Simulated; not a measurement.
**Phonon calculation, with input and output: ScAl**

The run: phonon calculation of ScAl (Pm-3m, 2 atoms in the cell). Method and program: DFT PBEsol, scalar-relativistic, plane waves, PAW, no spin polarisation.

The structure derives from a Materials Project entry. It belongs to a series of runs on one base structure; here: response run with phocccold0.3. Figures and captions count atoms from 1; the log counts them from 0 in places.

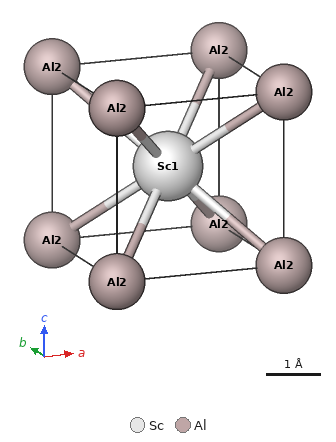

*The input geometry (ball-and-stick view of the cell of the calculation, seen slightly off an axis; atoms are numbered from 1 in the order of the input).*

Near neighbours in the crystal (not all of them lie inside the picture): Sc has 8 Al at 2.90 Å; Al has 8 Sc at 2.90 Å.

Input:
```yaml
crystal:
  lattice:
    - [3.3478901146, 0.0, 0.0]
    - [0.0, 3.3478901146, 0.0]
    - [0.0, 0.0, 3.3478901146]
  atoms:
    - { symbol: Sc, position: [0.5, 0.5, 0.5] }
    - { symbol: Al, position: [0.0, 0.0, 0.0] }
basis:
  ecutwfc: 420
kpoints:
  mp_grid: { grid: [12, 12, 12] }
hamiltonian:
  xc: pbesol
scf:
  occupations: { method: cold, width: 0.3 }
output:
  eigenvalues: true
phonons:
  method: dfpt
```

Machine: 1 thread of Intel Xeon (Granite Rapids), 192 GiB of memory available, shared host.

Launched with:
```bash
dft run input.yaml --threads 1 --pin off --max-ram 3072MiB --backend cpu --events-out ev --progress --plain --runs-dir out
```

The program's output:
```
Engine: dft, x86_64-unknown-linux-gnu
Pseudopotentials: kind: paw
Pseudopotential: Sc, paw, valence charge 11, recommended cutoff 420 eV (normal), Sc.paw
Pseudopotential: Al, paw, valence charge 3, recommended cutoff 420 eV (normal), Al.paw
Functional definition: PBEsol
  exchange = pbesol_x
  correlation = pbesol_c
Crystal: 2 atoms, lattice volume = 37.524 Å³
Basis set: ecut = 420 eV, 739 PW (Γ), exchange–correlation on 48×48×48 points (8 copies of the dense FFT grid, shifted against one another)
Bands: 11, of which v1, the nominal top of the filled ones, is band 7 counted from 1 (6 counted from 0)
Symmetry: 48 space group operations
k-points: 196 of 1728 (irreducible under 8 space group operations, time reversal used)
Non-local potential: Sc, projectors of the file, l = 0: 3, l = 1: 2, l = 2: 3, l = 3: 1
Non-local potential: Al, projectors of the file, l = 0: 2, l = 1: 2, l = 2: 1
PAW form: soft (Blöchl's): semilocal exchange-correlation on the pseudo side does not see the compensation charge
PAW frozen core: Sc, regenerated for the run's functional, and the local potential with it (the file was generated under x = pbe(κ = 0.804, μ = 0.2195149727645171), c = pbe(β = 0.06672455060314922))
PAW frozen core: Al, regenerated for the run's functional, and the local potential with it (the file was generated under x = pbe(κ = 0.804, μ = 0.2195149727645171), c = pbe(β = 0.06672455060314922))
PAW one-centre angular grid: Sc, 590 points (default); XC on 64 Gauss nodes
PAW one-centre angular grid: Al, 110 points (default); XC on 64 Gauss nodes
Initial density: superposition of atomic densities (neutral atoms: chi_scale 0, normalization atom), corrected by the library's trained network
Initial wavefunctions: pseudopotential atomic-orbital guess
Functional: x = pbesol(κ = 0.804, μ = 0.12345679012345678), c = pbesol(β = 0.046)
SCF iter   1: F=—  HF=-2636.851235 eV  |F-HF|=—  |Δ(HF+E_count)|=         —  Δρ=2.55e-3  dr2=3.37e-3  ethr=1.77e-3  ⟨swp⟩=5.2  Hψ=11151  notcnv=0
preconditioner: auto → none  [metal: Δε(μ)=0.104 eV  Ē_g=5.022 eV  σ=0.300 eV  W_gap=0.22  n_scr=6 (ndim 8)  ℏωp=14.8 eV  f_vac=0.000  D(μ)=0.82/eV (n_scr^D=6)  sad-step TF]
SCF iter   2: F=—  HF=-2636.850148 eV  |F-HF|=—  |Δ(HF+E_count)|=   1.09e-3  S|Δr|=    0.00e0  Δρ=1.58e-3  dr2=1.44e-3  ethr=2.41e-5  ⟨swp⟩=1.0  Hψ=3724  notcnv=0
SCF iter   3: F=—  HF=-2636.849668 eV  |F-HF|=—  |Δ(HF+E_count)|=   4.80e-4  S|Δr|=    0.00e0  Δρ=4.88e-4  dr2=1.29e-4  ethr=1.03e-5  ⟨swp⟩=2.0  Hψ=2750  notcnv=0
SCF iter   4: F=—  HF=-2636.849631 eV  |F-HF|=—  |Δ(HF+E_count)|=   3.75e-5  S|Δr|=    0.00e0  Δρ=1.06e-4  dr2=6.14e-6  ethr=9.23e-7  ⟨swp⟩=2.9  Hψ=3773  notcnv=0
SCF iter   5: F=—  HF=-2636.849630 eV  |F-HF|=—  |Δ(HF+E_count)|=   9.60e-7  S|Δr|=    0.00e0  Δρ=2.50e-5  dr2=3.07e-7  ethr=4.38e-8  ⟨swp⟩=2.4  Hψ=3040  notcnv=0
SCF iter   6: F=—  HF=-2636.849630 eV  |F-HF|=—  |Δ(HF+E_count)|=   1.83e-8  S|Δr|=    0.00e0  Δρ=3.13e-6  dr2=3.53e-9  ethr=2.19e-9  ⟨swp⟩=2.2  Hψ=2926  notcnv=0
SCF iter   7: F=—  HF=-2636.849630 eV  |F-HF|=—  |Δ(HF+E_count)|=  8.01e-10  S|Δr|=    0.00e0  Δρ=2.07e-7  dr2=1.18e-11  ethr=2.52e-11  ⟨swp⟩=2.9  Hψ=3713  notcnv=0
SCF iter   8: F=-2636.849630 eV  HF=-2636.849630 eV  |F-HF|=9.09e-13  |Δ(HF+E_count)|=  1.36e-12  S|Δr|=    0.00e0  Δρ=5.34e-9  dr2=5.28e-15  ethr=1.00e-12  ⟨swp⟩=4.0  Hψ=7164  notcnv=0
the search or the solves at the SCF's close seem to have found levels that the self-consistency loop had missed (the run counts 2). By its estimate they hold under 1e-12 electrons; where the run keeps them, the occupations were computed again with them
SCF 1 converged in 8 iterations: F = -2636.849630 eV  dr2 = 5.28e-15
  greatest PAW one-centre occupation: 0.998 electrons in one spin orbital (limit 2), on the Sc atom at site 0 (counted from 0), in its partial waves of l = 0
DFPT response loops at Γ: preconditioner auto → Kerker (q_TF=auto, 2.315 Å⁻¹) (partly filled bands, converged f_vac=0.000); β = 1.00, the filter's whole step (`scf.mixing.beta` (0.50) is not read by the response loops under this deck's `scf.mixing.preconditioner`; to damp them name `kerker` or `kerker_dos`, under which they read `scf.mixing.beta`, and type it under 1.00, their step now; both keys bind the ground state too); Broyden in place of MSR1
SCF converged after 8 iterations
Stability not checked: this state was not tested for a lower state beside it, because cold or Methfessel-Paxton smearing, or corrected tetrahedra, fill the levels in a way that the test cannot read (fill_not_monotonic; see scf.lower_state_search)
Free energy (F): -2636.849630 eV
Harris-Foulkes:  -2636.849630 eV  (|F-HF|=9.09e-13)
Internal energy: -2636.851741 eV  (E = F + TS)
E sigma→0 (E₀):  -2636.850334 eV
Entropy (-TS):   0.002112 eV (1.056 meV/atom)
Fermi energy:    9.751752 eV
--- Per-component energies (eV) ---
  E_band       = -147.812313
  E_kinetic    = 285.204267
  E_local      = -909.771379  (includes V_loc(G=0)·N_el)
  E_nonlocal   = 94.903793
  E_hartree    = 330.264184
  E_xc         = -143.377241
  E_vxc        = -158.554401  (∫ρ·V_xc dr)
  E_paw        = -1387.169977  (= ΣΔE_a)
  E_vpaw       = -120.122968  (= ΣTr[D̂ρ^β])
  E_aug_tail   = 0.000008  (compensation charges beyond the density's cutoff)
  E_ewald      = -907.053561
  E_core_change = 0.148164  (= ΣΔE_core)
  E_smearing   = 0.002112  (= −TS)
  E_closure    = 0.000000  (closes the sum)
  Σ components = -2636.849630   (vs F -2636.849630, Δ=0.00e0)
--- Band table (eV; the first three rows and the last of 196) ---
  k-point 0: bands = ["-39.4074", "-18.0832", "-18.0832", "-18.0832", "1.2367", "9.0592", "9.0592", "12.5348", "12.5348", "12.5348", "13.5726"]
  k-point 1: bands = ["-39.4063", "-18.0966", "-18.0820", "-18.0820", "1.3377", "8.9615", "9.1108", "12.2012", "12.2012", "12.5502", "13.2898"]
  k-point 2: bands = ["-39.4033", "-18.1330", "-18.0788", "-18.0788", "1.6364", "8.5814", "9.2588", "11.6773", "11.6773", "12.5926", "12.8812"]
  k-point 195: bands = ["-39.3596", "-18.2245", "-18.2245", "-18.2245", "7.1711", "7.1711", "7.1711", "9.3984", "12.7141", "12.7141", "12.7141"]
--- Phonons (Γ-DFPT): 2 representative perturbations + reference, on 196 of 1728 k-points (Σ response iterations 6) ---
  k mesh reduced under 8 symmetry operations, with k and −k counted as one. Each operation leaves every solved perturbation unchanged. A smaller set is not used because it would not reduce the number of displacements times k-points to solve
  ASR residual: 1.080e-5 → 0.000e0 eV/Å²; symmetrization residual: 2.101e-6 eV/Å²
  ASR residual per site (eV/Å²): 6.30e-6 1.08e-5
  Γ frequencies (cm⁻¹): 0.00 0.00 0.00 288.96 288.96 288.96
  non-analytic LO–TO correction: not included (Born effective charges unavailable; polar crystals: no LO–TO splitting at Γ)
```

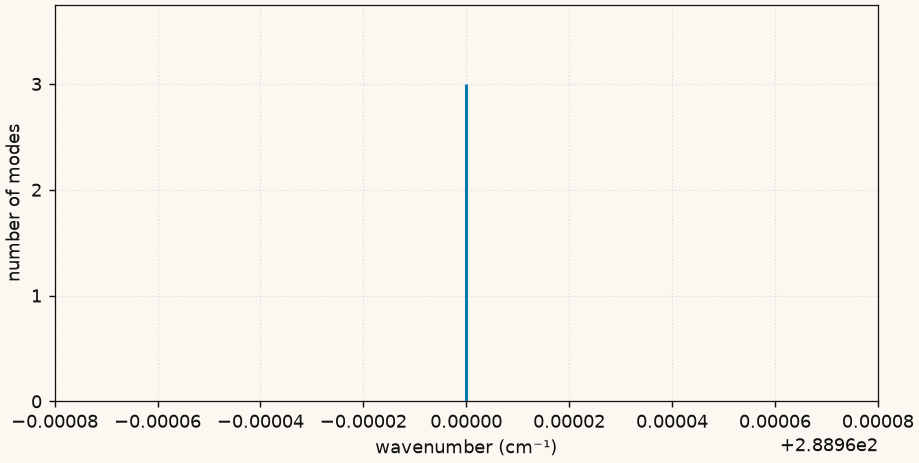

*Optical phonons at the zone centre (no LO–TO term); neighbouring modes closer than 3 cm⁻¹ are counted in one stick.*

3 modes from 289 to 289 cm⁻¹, none imaginary.

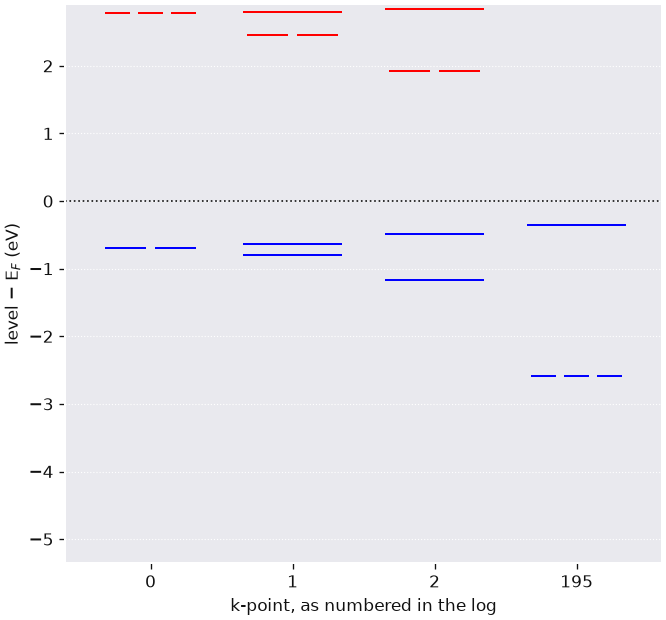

*Kohn–Sham levels near the Fermi level (dotted) at the few k-points that the log prints; levels within 0.02 eV of each other stand side by side.*

The system is metallic on the full mesh.

Key numbers:

| quantity | value |
| --- | --- |
| outcome | converged |
| space group (tolerance 0.01 Å) | Pm-3m (221) |
| electrons treated | 14 |
| free energy | −2636.8496 eV |
| Fermi energy | 9.752 eV |
| gap on the k-point mesh | none (metallic) |
| wall time | 10 s |
| peak memory | 0.6 GiB |

Remarks:

Results for this metal are sensitive to the k-point mesh.
